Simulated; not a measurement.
# CdTe: convergence and level of theory in optics

How far do the settings move the optical read-outs of CdTe? The cell comes from an older database entry, whose edges can differ from later determinations, mostly by under a per cent.

Calculated with an electronic-structure code; DFT, PBE, plane-wave PAW, default files, scalar-relativistic, independent-particle optical response without local fields.

The database entry behind the starting cell differs from later determinations by our own check (an axis about 1.1 % short against later determinations), so it need not match the best structure at ambient conditions.

## 1. Starting point

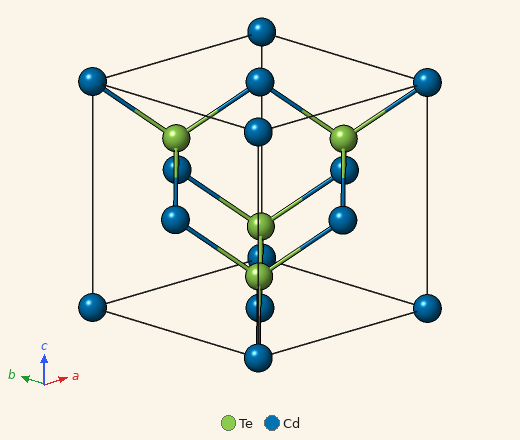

Start, viewed from a free direction; tellurium green, cadmium blue. This picture shows the conventional cell, with its axes. Bonds to atoms that aren't drawn are left out. Some periodic images of atoms are drawn too.

## 2. Spectrum

The spectrum is a sum over vertical transitions between filled and empty bands at the fixed density, so many empty bands are needed.

File input.yaml:

```yaml
crystal:
  lattice:
    - [0.0, 3.205, 3.205]
    - [3.205, 0.0, 3.205]
    - [3.205, 3.205, 0.0]
  atoms:
    - { symbol: Te, position: [0.75, 0.75, 0.75] }
    - { symbol: Cd, position: [0.0, 0.0, 0.0] }
kpoints:
  mp_grid: { grid: [6, 6, 6] }
scf:
  occupations: { method: fixed }
hamiltonian:
  xc: pbe
  pseudopotentials: { kind: paw }
output:
  optics:
    e_range: [0, 20]
    de: 0.05
    sigma: 0.1
    nscf_kmesh: { grid: [8, 8, 8] }
    bands: { spectra_wanted_up_to: 20 }
```

On the command line:

```
$ dft run input.yaml --threads 4 --pin off --max-ram 8192MiB --backend cpu --events-out ev --progress --plain --runs-dir out
```

Numbers of over 12 decimals in the logs are rounded to 6 here.

Log:

```text
[...]
Crystal: 2 atoms, lattice volume = 65.844 Å³
Basis set: ecut = 420 eV, 1243 PW (Γ)
Bands: 22, of which v1, the nominal top of the filled ones, is band 18 counted from 1 (17 counted from 0)
[...]
Space group: F-43m (ITA 216), of the structure as read, at distance tolerance 4.0e-5 Å
k-points: 16 of 216 (time reversal used)
[...]
preconditioner: auto → none  [insulator: Δε(μ)=0.855 eV  Ē_g=11.556 eV  n_scr=14 (ndim 8)  ℏωp=19.4 eV  f_vac=0.179  ε∞_Penn≈3.8]
[...]
SCF 1 converged in 8 iterations: F = -15235.253100 eV  dr2 = 7.45e-12
[...]
SCF converged after 8 iterations
Free energy (F): -15235.253100 eV
[...]
Fermi energy:    7.941579 eV
[...]
(head of the table of spectra)
# eps_inf(xx yy zz) = 9.006835 9.006835 9.006835
# eps_inf_bands = all
# eps_inf_summed_bands(xx yy zz) = 8.916830 8.916830 8.916830
# eps_inf_completed(xx yy zz) = 9.006835 9.006835 9.006835
# k_sum = mesh_cells
# eps2_relative_error = 0.0018
# eps_inf_relative_error = 0.0037
# f_sum_n_eff(xx yy zz) = 20.179081 20.179081 20.179081 of n_electrons = 36.000000
# f_sum_n_eff_momentum_only(xx yy zz) = 10.254139 10.254139 10.254139
# n_bands = 50
# n_bands_set_by = photon_energy
# valid_up_to_ev = 29.706752
# evaluated_top_ev = 134.250000
# all_electron_strengths = true
# band_completion = completed
# lanczos_steps = 7
# wanted_up_to_ev = 20.000000
# change_inside_cells = 0.0004 (estimated)
```

It took 13 s on 4 threads of AMD EPYC 7R43, shared host; peak memory 0.81 GiB.

Read-outs, printed or worked out from the files:

```
electronic dielectric constant ε∞, mean over x, y and z (by symmetry where fewer were run)                                                          : 9.007
absorption onset, first axis (α over 10⁴ cm⁻¹, or the direct gap if that lies higher)                                                               : 0.9528 eV
main peak of Im epsilon, first axis                                                                                                                 : 4.531 eV
centre of weight of the strongest loss peak in the window                                                                                           : 13.63 eV
photocurrent from vertical transitions in a film 500 nm thick on a perfect mirror (two passes), AM1.5G, no front reflection, all carriers collected : 48.85 mA/cm²
least direct gap on the mesh                                                                                                                        : 0.8718 eV
bands summed                                                                                                                                        : 50
spectra valid up to                                                                                                                                 : 29.71 eV
program's estimate of the k-sum error in Im epsilon                                                                                                 : 0.18 %
electrons in the f-sum                                                                                                                              : 20.18
```

The Im ε, any direction has structure finer than the step of the table below, so its rows give means over 1 eV, whole bins alone (the curve runs from 0 to 20 eV). Peaks (eV: height): 2.8: 9.86, 4.5: 22.3, 5.8: 10.8.

The Im ε, any direction by photon energy; means over each step:

| photon energy (eV) | Im ε, any direction |
| --- | --- |
| 1 | 0.750 |
| 2 | 2.56 |
| 3 | 8.13 |
| 4 | 9.65 |
| 5 | 11.6 |
| 6 | 7.97 |
| 7 | 4.15 |
| 8 | 2.11 |
| 9 | 1.44 |
| 10 | 1.03 |
| 11 | 0.949 |
| 12 | 0.668 |
| 13 | 0.726 |
| 14 | 0.685 |
| 15 | 0.428 |
| 16 | 0.436 |
| 17 | 0.394 |
| 18 | 0.364 |
| 19 | 0.411 |

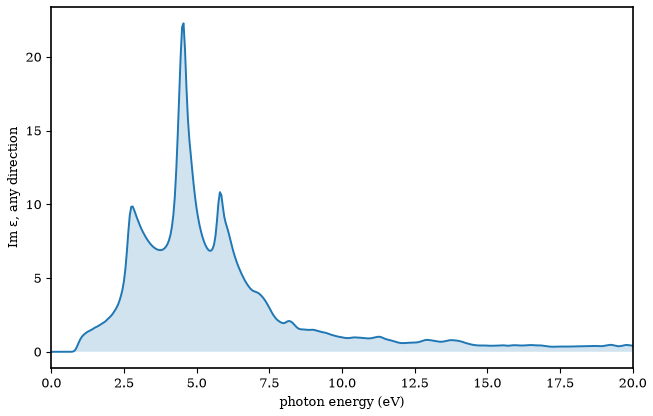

Im ε, any direction, plotted against photon energy.

## 3. Spin-orbit coupling

Spin-orbit coupling splits p, d and f bands, most on heavy atoms, and doubles the states to solve for.

This step: DFT, PBE, plane-wave PAW, default files, with spin-orbit coupling, independent-particle optical response without local fields.

input.yaml: that of step 2 with these lines changed.

```diff
@@ -14,3 +14,6 @@
   xc: pbe
-  pseudopotentials: { kind: paw }
+  pseudopotentials: { kind: paw_fr }
+magnetization:
+  noncollinear: true
+  spin_orbit: true
 output:
```

Log:

```text
[...]
Crystal: 2 atoms, lattice volume = 65.844 Å³
Basis set: ecut = 420 eV, 1243 PW (Γ)
Bands: 44, of which v1, the nominal top of the filled ones, is band 36 counted from 1 (35 counted from 0)
[...]
k-points: 16 of 216 (time reversal used)
[...]
SCF 1 converged in 9 iterations: F = -15240.653941 eV  dr2 = 2.97e-12
[...]
SCF converged after 9 iterations
Magnetization: |M| = 0.0000 μB,  M = (+0.0000, +0.0000, +0.0000) μB
[...]
Free energy (F): -15240.653941 eV
[...]
Fermi energy:    8.219079 eV
[...]
(head of the table of spectra)
# eps_inf(xx yy zz) = 9.296027 9.296027 9.296027
# eps_inf_bands = all
# eps_inf_summed_bands(xx yy zz) = 9.201844 9.201844 9.201844
# eps_inf_completed(xx yy zz) = 9.296027 9.296027 9.296027
# k_sum = mesh_cells
# eps2_relative_error = 0.0015
# eps_inf_relative_error = 0.0037
# f_sum_n_eff(xx yy zz) = 19.670404 19.670404 19.670404 of n_electrons = 36.000000
# f_sum_n_eff_momentum_only(xx yy zz) = 10.144543 10.144543 10.144543
# n_bands = 98
# n_bands_set_by = photon_energy
# valid_up_to_ev = 28.511511
# evaluated_top_ev = 133.400000
# all_electron_strengths = true
# band_completion = completed
# lanczos_steps = 7
# wanted_up_to_ev = 20.000000
# change_inside_cells = 0.0003 (estimated)
```

Wall time 79 s (4 threads); peak memory 1.6 GiB; 5 min of CPU time.

Numbers from this step:

```
electronic dielectric constant ε∞, mean over x, y and z (by symmetry where fewer were run)                                                          : 9.296
absorption onset, first axis (α over 10⁴ cm⁻¹, or the direct gap if that lies higher)                                                               : 0.7439 eV
main peak of Im epsilon, first axis                                                                                                                 : 4.517 eV
centre of weight of the strongest loss peak in the window                                                                                           : 13.67 eV
photocurrent from vertical transitions in a film 500 nm thick on a perfect mirror (two passes), AM1.5G, no front reflection, all carriers collected : 56.17 mA/cm²
least direct gap on the mesh                                                                                                                        : 0.6010 eV
bands summed                                                                                                                                        : 98
spectra valid up to                                                                                                                                 : 28.51 eV
program's estimate of the k-sum error in Im epsilon                                                                                                 : 0.15 %
electrons in the f-sum                                                                                                                              : 19.67
```

The Im ε has structure finer than the step of the table below, so its rows give means over 1 eV, whole bins alone (the curve runs from 0 to 20 eV). Peaks (eV: height): base run 2.8: 9.86, 4.5: 22.3, 5.8: 10.8; spin-orbit coupling 4.5: 19.9, 5.7: 11.0.

The runs together. Im ε against photon energy; means over each step:

| photon energy (eV) | base run | spin-orbit coupling |
| --- | --- | --- |
| 1 | 0.750 | 1.06 |
| 2 | 2.56 | 3.15 |
| 3 | 8.13 | 7.61 |
| 4 | 9.65 | 10.2 |
| 5 | 11.6 | 11.0 |
| 6 | 7.97 | 7.55 |
| 7 | 4.15 | 4.32 |
| 8 | 2.11 | 2.15 |
| 9 | 1.44 | 1.48 |
| 10 | 1.03 | 1.05 |
| 11 | 0.949 | 0.930 |
| 12 | 0.668 | 0.710 |
| 13 | 0.726 | 0.732 |
| 14 | 0.685 | 0.658 |
| 15 | 0.428 | 0.443 |
| 16 | 0.436 | 0.448 |
| 17 | 0.394 | 0.391 |
| 18 | 0.364 | 0.377 |
| 19 | 0.411 | 0.413 |

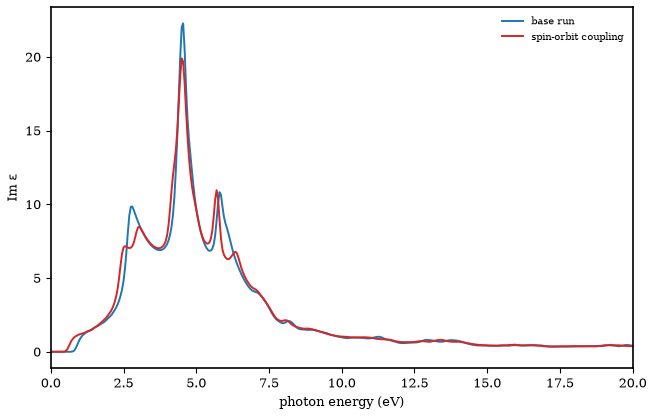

Im ε against photon energy.

ε∞ goes from 9.01 to 9.30, the least direct gap goes from 0.872 to 0.601 eV, the onset goes from 0.953 to 0.744 eV and the main peak goes from 4.53 to 4.52 eV, at 6.0 times the base run's time.

## 4. Summary of results

```json
{
 "electronic dielectric constant ε∞, mean over x, y and z (by symmetry where fewer were run) (independent particles)": "9.01",
 "absorption onset, first axis (α over 10⁴ cm⁻¹, or the direct gap if that lies higher)": "0.953 eV",
 "main peak of Im epsilon, first axis": "4.53 eV",
 "centre of weight of the strongest loss peak in the window, first axis": "13.6 eV",
 "photocurrent from vertical transitions in a film 500 nm thick on a perfect mirror (two passes), AM1.5G, no front reflection, all carriers collected": "48.8 mA/cm²"
}
```

**Reading.** ε∞ moves in “spin-orbit coupling” (+3 %). The absorption coefficient passes 10⁴ cm⁻¹ at 0.95 eV, in the infrared, so it absorbs across the visible. Excitons and phonon-assisted transitions are missing, and so are local fields; PBE gaps are as a rule too small, which pulls the onset down and ε∞ up. In the base run ε includes the program's bounded estimate of what the bands above those summed add. Spin-orbit coupling is left out of the base run although heavy atoms are present.

[Logs are printed without paths, hosts, clocks, repeated set-up lines and the standing remarks that a program may print on its own settings, such as how far it seeks lower states.]

[Hosts, paths, dates, database ids (printed as entryN), source tags and the programs' standing remarks are cut or masked in the printed files.]
